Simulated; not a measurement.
# Simulated XPS, UPS and emission spectra of PtSb2, part 2 of 3

Aim: the valence spectrum of PtSb2 from He I to hard X-rays, and which orbitals make each feature.

DFT, PBE, plane-wave PAW, default files, scalar-relativistic (the session's first sound run).

So far, pressure (GPa): step 2 (self-consistent run, DOS and bands) 6.16.

### 3. With spin–orbit coupling

This step: DFT, PBE, plane-wave PAW, default files, with spin-orbit coupling.

Spin–orbit coupling splits and shifts levels of heavy atoms, so the bands are solved again with spinors.

input.yaml

```yaml
crystal:
  lattice:
    - [6.4423, 0.0, 0.0]
    - [0.0, 6.4423, 0.0]
    - [0.0, 0.0, 6.4423]
  atoms:
    - { symbol: Pt, position: [0.0, 0.5, 0.5] }
    - { symbol: Pt, position: [0.5, 0.5, 0.0] }
    - { symbol: Pt, position: [0.5, 0.0, 0.5] }
    - { symbol: Pt, position: [0.0, 0.0, 0.0] }
    - { symbol: Sb, position: [0.3753, 0.1247, 0.8753] }
    - { symbol: Sb, position: [0.1247, 0.8753, 0.3753] }
    - { symbol: Sb, position: [0.8753, 0.3753, 0.1247] }
    - { symbol: Sb, position: [0.6247, 0.6247, 0.6247] }
    - { symbol: Sb, position: [0.6247, 0.8753, 0.1247] }
    - { symbol: Sb, position: [0.8753, 0.1247, 0.6247] }
    - { symbol: Sb, position: [0.1247, 0.6247, 0.8753] }
    - { symbol: Sb, position: [0.3753, 0.3753, 0.3753] }
kpoints:
  mp_grid: { grid: [6, 6, 6] }
  band_path:
    path:
      - [[0.0, 0.0, 0.0], [0.0, 0.5, 0.0], [0.5, 0.5, 0.0], [0.0, 0.0, 0.0], [0.5, 0.5, 0.5], [0.0, 0.5, 0.0]]
      - [[0.5, 0.5, 0.5], [0.5, 0.5, 0.0], [0.5, 0.0, 0.0]]
    npoints: 12
scf:
  occupations: { method: fermi_dirac, width: 0.05 }
  n_extra_bands: 56
hamiltonian:
  xc: pbe
  pseudopotentials: { kind: paw_fr }
output:
  forces: true
  stress: true
  dos:
    projected: true
    de: 0.05
    e_range: [-28, 12]
    nscf_kmesh: { grid: [8, 8, 8] }
    method: { smearing: { sigma: 0.08, scheme: gaussian } }
  fatbands: true
magnetization:
  noncollinear: true
  spin_orbit: true
```

Launch:

```bash
$ dft run input.yaml --threads 4 --pin off --max-ram 8192MiB --backend cpu --events-out ev --progress --plain --runs-dir out
```

Numbers of over 12 decimals in the logs are rounded to 6 here.

The log of the run:

```text
scf.n_extra_bands = 56 over 192 filled bands (N_el = 192.0): the run solves 248 bands
Engine: dft, x86_64-unknown-linux-gnu
Pseudopotentials: kind: paw_fr
Pseudopotential: Pt, paw_fr, valence charge 18, recommended cutoff 420 eV (normal), Pt.paw#standard-fr
Pseudopotential: Sb, paw_fr, valence charge 15, recommended cutoff 420 eV (normal), Sb.paw#standard-fr
Functional definition: PBE
  parameter kappa = 0.804
  parameter beta = 0.066725
  exchange = pbe_x(kappa = kappa, mu = beta*pi^2/3)
  correlation = pbe_c(beta = beta)
non-collinear run that drives no moment, with spin-orbit: no starting moment large enough to seed its density (crystal.atoms[].spin), no starting occupations that ask for one, no magnetisation constraint and no magnetic field, so the semilocal B_xc is pinned to zero
Crystal: 12 atoms, lattice volume = 267.376 Å³
Basis set: ecut = 420 eV, 5185 PW (Γ), exchange–correlation on 90×90×90 points (8 copies of the dense FFT grid, shifted against one another)
Bands: 248, of which v1, the nominal top of the filled ones, is band 192 counted from 1 (191 counted from 0)
Symmetry: 24 space group operations + 24 with time reversal
Magnetic group: BNS 205.34 (UNI 1536), of the structure as read, at distance tolerance 6.4e-5 Å
k-points: 24 of 216
Projection manifold: j_resolved (fully-relativistic pseudo-atomic orbitals)
Non-local potential: Pt, projectors of the file, l = 0: 3, l = 1: 4, l = 2: 4, l = 3: 2
Non-local potential: Sb, projectors of the file, l = 0: 2, l = 1: 4, l = 2: 4, l = 3: 4
PAW form: soft (Blöchl's): semilocal exchange-correlation on the pseudo side does not see the compensation charge
PAW one-centre angular grid: Pt, 590 points (default); XC on 64 Gauss nodes
PAW one-centre angular grid: Sb, 590 points (default); XC on 96 Gauss nodes
Initial density: superposition of atomic densities (chi_scale 0.1, normalization cell, long waves kept (reshape's long-wave potential 0.00 eV rms))
Initial wavefunctions: pseudopotential atomic-orbital guess
Functional: x = pbe(κ = 0.804, μ = 0.219515), c = pbe(β = 0.066725)
SCF iter   1: F=—  HF=-102135.885387 eV  |F-HF|=—  |Δ(HF+E_count)|=         —  Δρ=8.83e-2  dr2=2.73e1  dr2_m=0.00e0 (ungated)  ethr=3.10e-3  |M|=0.00e0 ∫|m|=0.00e0 μB  |m|>n=0.0e0 m-floor=0.0e0 τ_xc=0.0e0  β_m=0.30  ⟨swp⟩=6.0  Hψ=13021  notcnv=0  defer=746
preconditioner: auto → Resta (q_TF=auto, 2.582 Å⁻¹)  ε∞=5.4  [insulator: Δε(μ)=0.752 eV  Ē_g=9.661 eV  σ=0.050 eV  W_gap=1.00  n_scr=80 (ndim 8)  ℏωp=20.3 eV  f_vac=0.000  D(μ)=0.00/eV (n_scr^D=0)  ε∞_Penn≈5.4]
spin=Noncollinear: Resta preconditioning applied to the charge; magnetization (m_x, m_y, m_z) channels mix plain (no charge-response kernel on spin).
SCF iter   2: F=—  HF=-102131.347240 eV  |F-HF|=—  |Δ(HF+E_count)|=    4.54e0  Δρ=3.51e-2  dr2=2.65e0  dr2_m=0.00e0 (ungated)  ethr=3.10e-3  |M|=0.00e0 ∫|m|=0.00e0 μB  |m|>n=0.0e0 m-floor=0.0e0 τ_xc=0.0e0  β_m=0.36  ⟨swp⟩=2.0  Hψ=4291  notcnv=0  defer=1044
SCF iter   3: F=—  HF=-102130.971648 eV  |F-HF|=—  |Δ(HF+E_count)|=   3.76e-1  Δρ=1.58e-2  dr2=4.04e-1  dr2_m=0.00e0 (ungated)  ethr=1.38e-3  |M|=0.00e0 ∫|m|=0.00e0 μB  |m|>n=0.0e0 m-floor=0.0e0 τ_xc=0.0e0  β_m=0.68  ⟨swp⟩=2.0  Hψ=3463  notcnv=0  defer=1042
SCF iter   4: F=—  HF=-102130.963171 eV  |F-HF|=—  |Δ(HF+E_count)|=   8.48e-3  Δρ=1.86e-3  dr2=1.54e-2  dr2_m=0.00e0 (ungated)  ethr=2.11e-4  |M|=0.00e0 ∫|m|=0.00e0 μB  |m|>n=0.0e0 m-floor=0.0e0 τ_xc=0.0e0  β_m=0.73  ⟨swp⟩=2.2  Hψ=3431  notcnv=0  defer=1022
SCF iter   5: F=—  HF=-102130.962382 eV  |F-HF|=—  |Δ(HF+E_count)|=   7.89e-4  Δρ=6.76e-4  dr2=1.06e-3  dr2_m=0.00e0 (ungated)  ethr=8.01e-6  |M|=0.00e0 ∫|m|=0.00e0 μB  |m|>n=0.0e0 m-floor=0.0e0 τ_xc=0.0e0  β_m=0.87  ⟨swp⟩=2.0  Hψ=3442  notcnv=0  defer=1022
SCF iter   6: F=—  HF=-102130.962772 eV  |F-HF|=—  |Δ(HF+E_count)|=   3.89e-4  Δρ=1.38e-4  dr2=6.47e-5  dr2_m=0.00e0 (ungated)  ethr=5.53e-7  |M|=0.00e0 ∫|m|=0.00e0 μB  |m|>n=0.0e0 m-floor=0.0e0 τ_xc=0.0e0  β_m=0.93  ⟨swp⟩=2.0  Hψ=4678  notcnv=0  defer=1022
SCF iter   7: F=—  HF=-102130.962665 eV  |F-HF|=—  |Δ(HF+E_count)|=   1.07e-4  Δρ=4.16e-5  dr2=4.96e-6  dr2_m=0.00e0 (ungated)  ethr=3.37e-8  |M|=0.00e0 ∫|m|=0.00e0 μB  |m|>n=0.0e0 m-floor=0.0e0 τ_xc=0.0e0  β_m=0.97  ⟨swp⟩=2.0  Hψ=3497  notcnv=0  defer=1022
SCF iter   8: F=—  HF=-102130.962665 eV  |F-HF|=—  |Δ(HF+E_count)|=   4.48e-7  Δρ=7.42e-6  dr2=1.38e-7  dr2_m=0.00e0 (ungated)  ethr=2.58e-9  |M|=0.00e0 ∫|m|=0.00e0 μB  |m|>n=0.0e0 m-floor=0.0e0 τ_xc=0.0e0  β_m=0.98  ⟨swp⟩=2.0  Hψ=4410  notcnv=0  defer=1022
SCF iter   9: F=-102130.962665 eV  HF=-102130.962665 eV  |F-HF|=2.47e-10  |Δ(HF+E_count)|=   1.82e-8  Δρ=1.77e-6  dr2=7.69e-9  dr2_m=0.00e0 (ungated)  ethr=5.21e-11  |M|=0.00e0 ∫|m|=0.00e0 μB  |m|>n=0.0e0 m-floor=0.0e0 τ_xc=0.0e0  ⟨swp⟩=13.0  Hψ=15368  notcnv=0
SCF 1 converged in 9 iterations: F = -102130.962665 eV  dr2 = 7.69e-9
[...]
NSCF: frozen V_eff on 86 k-points
NSCF: frozen V_eff on 45 k-points
```

Elapsed: 17 min, on 4 threads of AMD EPYC 7B13 (Zen 3), shared host; peak memory 7 GiB.

The run was cut off at the time limit after its SCF cycle had converged; no result of it is taken.

### 4. With r²SCAN

This step: DFT, r2SCAN, plane-wave PAW, default files, scalar-relativistic.

The run is repeated with r²SCAN on the same cell, to see how much the levels hang on the functional.

input.yaml: that of step 3 with these lines changed.

```diff
@@ -27,6 +27,6 @@
   occupations: { method: fermi_dirac, width: 0.05 }
-  n_extra_bands: 56
+  n_extra_bands: 28
 hamiltonian:
-  xc: pbe
-  pseudopotentials: { kind: paw_fr }
+  xc: r2scan
+  pseudopotentials: { kind: paw }
 output:
@@ -39,6 +39,2 @@
     nscf_kmesh: { grid: [8, 8, 8] }
-    method: { smearing: { sigma: 0.08, scheme: gaussian } }
   fatbands: true
-magnetization:
-  noncollinear: true
-  spin_orbit: true
```

The log of the run:

```text
[...]
Crystal: 12 atoms, lattice volume = 267.376 Å³
Basis set: ecut = 500 eV, 6763 PW (Γ), exchange–correlation on 192×192×192 points (64 copies of the dense FFT grid, shifted against one another)
Bands: 124, of which v1, the nominal top of the filled ones, is band 96 counted from 1 (95 counted from 0)
Symmetry: 24 space group operations
[...]
k-points: 24 of 216
[...]
SCF iter   1: F=—  HF=-102146.296538 eV  |F-HF|=—  |Δ(HF+E_count)|=         —  Δρ=6.57e-3  dr2=1.33e-1  dr2_τ=1.22e-1  ethr=1.77e-3  ⟨swp⟩=5.7  Hψ=11206  notcnv=0  defer=256
[...]
SCF iter   8: F=-102146.426912 eV  HF=-102146.426912 eV  |F-HF|=4.37e-10  |Δ(HF+E_count)|=   8.81e-8  Δρ=2.26e-6  dr2=1.77e-8  dr2_τ=5.98e-10  ethr=5.21e-11  ⟨swp⟩=12.8  Hψ=15654  notcnv=0
SCF 1 converged in 8 iterations: F = -102146.426912 eV  dr2 = 1.77e-8
[...]
NSCF: frozen V_eff on 86 k-points
[...]
SCF converged after 8 iterations
Free energy (F): -102146.426912 eV
[...]
Internal energy: -102146.419990 eV  (E = F + TS)
E sigma→0 (E₀):  -102146.423451 eV
Entropy (-TS):   -0.006922 eV (-0.577 meV/atom)
Fermi energy:    14.542232 eV
[...]
--- Forces (eV/Å), atoms counted from 1 ---
  atom   1  Pt     0.00000000    -0.00000000    -0.00000000
  atom   2  Pt     0.00000000    -0.00000000    -0.00000000
  atom   3  Pt     0.00000000    -0.00000000    -0.00000000
  atom   4  Pt     0.00000000    -0.00000000     0.00000000
  atom   5  Sb    -0.00022234     0.00022234    -0.00022234
  atom   6  Sb     0.00022234    -0.00022234    -0.00022234
  atom   7  Sb    -0.00022234    -0.00022234     0.00022234
  atom   8  Sb     0.00022234     0.00022234     0.00022234
  atom   9  Sb     0.00022234    -0.00022234     0.00022234
  atom  10  Sb    -0.00022234     0.00022234     0.00022234
  atom  11  Sb     0.00022234     0.00022234    -0.00022234
  atom  12  Sb    -0.00022234    -0.00022234    -0.00022234
  max |Σ_I F_I| component: 1.62e-17 eV/Å
--- Stress (GPa, compression-positive) ---
        3.624466      -0.000000       0.000000
       -0.000000       3.624466       0.000000
        0.000000       0.000000       3.624466
  P = ⅓ Tr σ = 3.6245 GPa (36.245 kbar)
--- Band table (eV; the first three rows and the last of 24) ---
  k-point 0: bands = [... 92 lower, 12.5243, 13.9237, 13.9237, 13.9237, 14.5712, 14.5712, 14.5712, 15.5835, ... 24 higher]
  k-point 1: bands = [... 92 lower, 12.4084, 13.7051, 13.7150, 14.4219, 14.6845, 14.7296, 14.7482, 15.7281, ... 24 higher]
  k-point 2: bands = [... 92 lower, 13.1901, 13.2332, 13.6436, 14.1715, 15.0472, 15.0482, 15.2967, 16.1846, ... 24 higher]
  k-point 23: bands = [... 92 lower, 13.7573, 13.7573, 13.7573, 13.7573, 14.6046, 14.6046, 14.6046, 14.6046, ... 24 higher]
```

Wall time 95 s (4 threads); peak memory 2.5 GiB.

Numbers from this step:

- free energy: -102146.4269 eV
- energy at zero smearing: -102146.4235 eV
- smearing term TS: 0.006922 eV
- Fermi energy: 14.54 eV
- pressure: 3.624 GPa
- gap on the k-mesh: 0.1074 eV
- zero of energy: valence-band maximum
- share of occupied states in no projected shell: 0.013 of the occupied states in the window
- gap on the path: 0.0543 eV
- least direct gap on the path: 0.2353 eV
- valence top on path: 0.053 eV

The electronic bands at the labelled points (eV, zero at the valence-band maximum; v1 is the highest filled band, c1 the lowest empty one):

```tsv
point	v4	v3	v2	v1	c1	c2	c3	c4
Γ	-1.94	-0.54	-0.54	-0.54	0.11	0.11	0.11	1.12
X	-1.52	-1.52	-0.71	-0.71	0.92	0.92	1.72	1.72
M	-0.78	-0.78	-0.78	-0.78	1.97	1.97	1.97	1.97
Γ	-1.94	-0.54	-0.54	-0.54	0.11	0.11	0.11	1.12
R	-0.71	-0.71	-0.71	-0.71	0.14	0.14	0.14	0.14
X	-1.52	-1.52	-0.71	-0.71	0.92	0.92	1.72	1.72
jump to R	-0.71	-0.71	-0.71	-0.71	0.14	0.14	0.14	0.14
M	-0.78	-0.78	-0.78	-0.78	1.97	1.97	1.97	1.97
X1	-1.52	-1.52	-0.71	-0.71	0.92	0.92	1.72	1.72
```

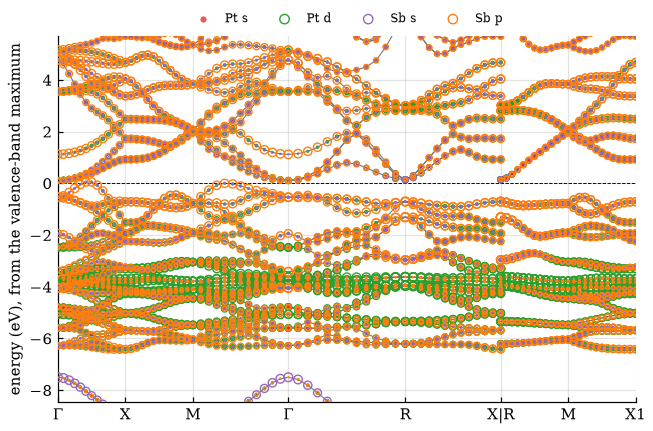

Electronic bands along the path; dots are coloured as in the legend, and their area grows with the weight.

On this path the gap is indirect, 0.05 eV, with the valence top between Γ and X and the conduction bottom at Γ. The least direct gap is 0.23 eV.

### 5. With RPBE

This step: DFT, RPBE, plane-wave PAW, default files, scalar-relativistic.

The run is repeated with RPBE on the same cell, to see how much the levels hang on the functional.

input.yaml: that of step 4 with these lines changed.

```diff
@@ -29,3 +29,3 @@
 hamiltonian:
-  xc: r2scan
+  xc: rpbe
   pseudopotentials: { kind: paw }
```

The log of the run:

```text
[...]
Crystal: 12 atoms, lattice volume = 267.376 Å³
Basis set: ecut = 420 eV, 5185 PW (Γ), exchange–correlation on 90×90×90 points (8 copies of the dense FFT grid, shifted against one another)
Bands: 124, of which v1, the nominal top of the filled ones, is band 96 counted from 1 (95 counted from 0)
Symmetry: 24 space group operations
[...]
k-points: 24 of 216
[...]
SCF iter   1: F=—  HF=-102097.563959 eV  |F-HF|=—  |Δ(HF+E_count)|=         —  Δρ=3.17e-3  dr2=1.78e-2  ethr=1.77e-3  ⟨swp⟩=5.9  Hψ=11362  notcnv=0  defer=223
[...]
SCF iter   7: F=-102097.564039 eV  HF=-102097.564039 eV  |F-HF|=1.15e-8  |Δ(HF+E_count)|=   1.10e-7  Δρ=3.35e-6  dr2=4.71e-8  ethr=5.21e-11  ⟨swp⟩=12.6  Hψ=15037  notcnv=0
SCF 1 converged in 7 iterations: F = -102097.564039 eV  dr2 = 4.71e-8
[...]
SCF converged after 7 iterations
Free energy (F): -102097.564039 eV
[...]
Internal energy: -102097.552507 eV  (E = F + TS)
E sigma→0 (E₀):  -102097.558273 eV
Entropy (-TS):   -0.011531 eV (-0.961 meV/atom)
Fermi energy:    14.754433 eV
[...]
--- Forces (eV/Å), atoms counted from 1 ---
  atom   1  Pt     0.00000000    -0.00000000     0.00000000
  atom   2  Pt     0.00000000    -0.00000000     0.00000000
  atom   3  Pt     0.00000000    -0.00000000     0.00000000
  atom   4  Pt     0.00000000    -0.00000000     0.00000000
  atom   5  Sb    -0.07490150     0.07490150    -0.07490150
  atom   6  Sb     0.07490150    -0.07490150    -0.07490150
  atom   7  Sb    -0.07490150    -0.07490150     0.07490150
  atom   8  Sb     0.07490150     0.07490150     0.07490150
  atom   9  Sb     0.07490150    -0.07490150     0.07490150
  atom  10  Sb    -0.07490150     0.07490150     0.07490150
  atom  11  Sb     0.07490150     0.07490150    -0.07490150
  atom  12  Sb    -0.07490150    -0.07490150    -0.07490150
  max |Σ_I F_I| component: 4.16e-17 eV/Å
--- Stress (GPa, compression-positive) ---
        8.345896      -0.000000       0.000000
       -0.000000       8.345896       0.000000
        0.000000       0.000000       8.345896
  P = ⅓ Tr σ = 8.3459 GPa (83.459 kbar)
--- Band table (eV; the first three rows and the last of 24) ---
  k-point 0: bands = [... 92 lower, 12.8999, 14.1728, 14.1728, 14.1728, 14.7359, 14.7359, 14.7359, 15.6542, ... 24 higher]
  k-point 1: bands = [... 92 lower, 12.7520, 13.9703, 13.9736, 14.6911, 14.8325, 14.8865, 14.8976, 15.8013, ... 24 higher]
  k-point 2: bands = [... 92 lower, 13.4726, 13.5564, 13.9446, 14.4505, 15.1696, 15.1864, 15.4124, 16.2555, ... 24 higher]
  k-point 23: bands = [... 92 lower, 14.0382, 14.0382, 14.0382, 14.0382, 14.7219, 14.7219, 14.7219, 14.7219, ... 24 higher]
```

The job ended after 65 s (4 threads; peak memory 1.9 GiB; 4.2 min of CPU time).

This step gave:

- free energy: -102097.5640 eV
- energy at zero smearing: -102097.5583 eV
- smearing term TS: 0.01153 eV
- Fermi energy: 14.75 eV
- pressure: 8.346 GPa
- zero of energy: Fermi level
- share of occupied states in no projected shell: 0.0127 of the occupied states in the window
- DOS at the Fermi level: 0.2126 states/eV/cell

Electronic bands along the path, in eV, zero at the Fermi level; # counts the bands kept:

```tsv
point	#37	#38	#39	#40	#41	#42	#43	#44
Γ	-1.85	-0.58	-0.58	-0.58	-0.01	-0.01	-0.01	0.91
X	-1.49	-1.49	-0.69	-0.69	0.77	0.77	1.52	1.52
M	-0.79	-0.79	-0.79	-0.79	1.75	1.75	1.75	1.75
Γ	-1.85	-0.58	-0.58	-0.58	-0.01	-0.01	-0.01	0.91
R	-0.71	-0.71	-0.71	-0.71	-0.03	-0.03	-0.03	-0.03
X	-1.49	-1.49	-0.69	-0.69	0.77	0.77	1.52	1.52
jump to R	-0.71	-0.71	-0.71	-0.71	-0.03	-0.03	-0.03	-0.03
M	-0.79	-0.79	-0.79	-0.79	1.75	1.75	1.75	1.75
X1	-1.49	-1.49	-0.69	-0.69	0.77	0.77	1.52	1.52
```

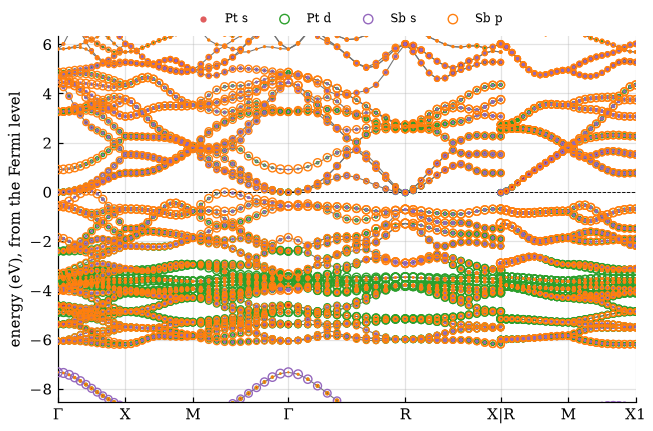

Electronic bands along the path; dots are coloured as in the legend, and their area grows with the weight.

The DOS has structure finer than the step of the table below, so its rows give means over 2 eV, whole bins alone (the curve runs from -14.3 to 7.72 eV). Peaks (eV: height): total -6.0: 20.4, -5.4: 20.5, -3.9: 28.4, -3.6: 42.5; Pt 5d -5.4: 10.6, -4.3: 11.7, -3.9: 23.7, -3.6: 38.7; Sb 5p -6.0: 10.7, -5.4: 8.39, -0.8: 9.55, 3.3: 8.66; Sb 5s -10.5: 6.61, -9.1: 8.23, -8.9: 8.73; Pt 6s -6.0: 2.17, -5.4: 0.906, 4.7: 1.83, 5.2: 2.11.

* holds the states left over by the projection beside any projected weight of its own. The DOS by E, zero at the Fermi level; means over each step; values in states/eV/cell:

```tsv
E (eV)	total	Pt 5d	Sb 5p	Sb 5s	Pt 6s	Pt 6p*	Sb 4d
-12	1.75	0.0275	0.251	1.13	0.335	0.00548	5.5e-4
-10	4.58	0.463	0.599	3.20	0.291	0.0225	0.00311
-8	1.67	0.210	0.154	1.22	0.0666	0.0120	0.00122
-6	7.48	3.46	3.33	0.209	0.439	0.0370	0.00790
-4	14.7	11.2	2.45	0.488	0.382	0.134	0.0186
-2	7.57	2.41	4.36	0.434	0.130	0.227	0.00675
0	4.04	0.657	2.74	0.370	0.0615	0.211	0.00227
2	5.37	0.904	3.50	0.462	0.169	0.332	0.00357
4	6.17	0.432	4.03	0.250	0.681	0.777	0.00354
6	6.13	0.0683	1.21	0.105	0.826	3.92	0.00146
```

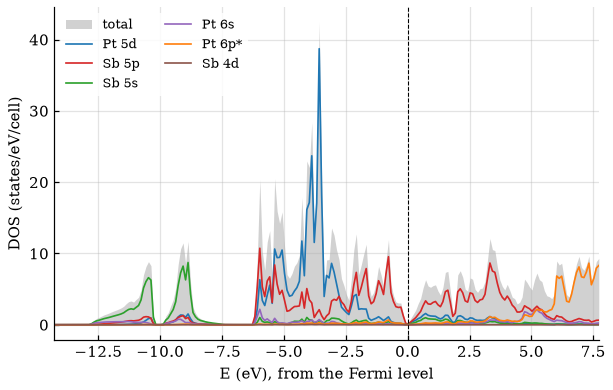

DOS against E.

This run's widths, added to any smearing of the DOS itself: Gaussian 0.2 eV, Lorentzian 0.2 eV. The intensity by binding energy, zero at the Fermi level; values in % of the maximum within 13 eV:

```tsv
binding energy (eV)	21.2 eV	100 eV	1486.7 eV	5950 eV
0	1.79	1.13	1.61	1.88
2	22.7	18.1	21.6	23.7
4	79.9	78.5	79.8	80.8
6	24.5	20.2	23.9	26.6
8	0.973	1.46	1.76	2.56
10	1.10	1.99	2.52	3.93
12	-	1.86	2.67	4.82
14	-	0.121	0.147	0.206
```

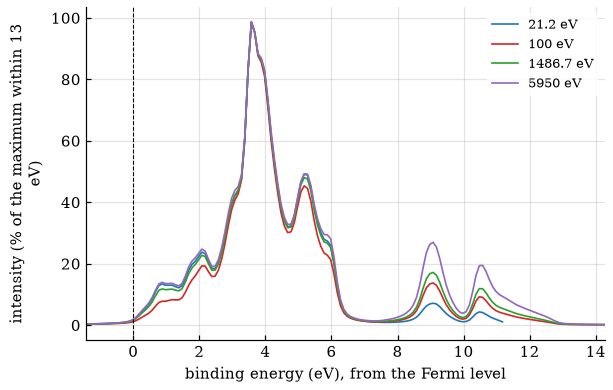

Intensity, plotted against binding energy.

Spectra as before, but with a recipe of its own (widths, and in some runs the light), which changes peak heights and what is resolved: Gaussian 0.2 eV, Lorentzian 0.2 eV plus 0 times the binding energy, unpolarised light, analyser at 60°, Fermi edge at 20 K; some photon energies differ too.

Side by side:

```tsv
quantity	this run	base run	difference
DOS at the Fermi level (states/eV/cell)	0.2126	0.2234	-0.0108
```

(Continued in part 3 of 3.)

[Logs are printed without paths, hosts, clocks, repeated set-up lines and the standing remarks that a program may print on its own settings, such as how far it seeks lower states.]

[Hosts, paths, dates, database ids (printed as entryN), source tags and the programs' standing remarks are cut or masked in the printed files.]

[Maps of the electrostatic potential energy from the program leave out the sawtooth potential of an applied field or a dipole correction, so their vacuum need not be flat; work functions include it.]

[Peak lists hold at most the 14 tallest peaks of each spectrum; further lines can be left out.]
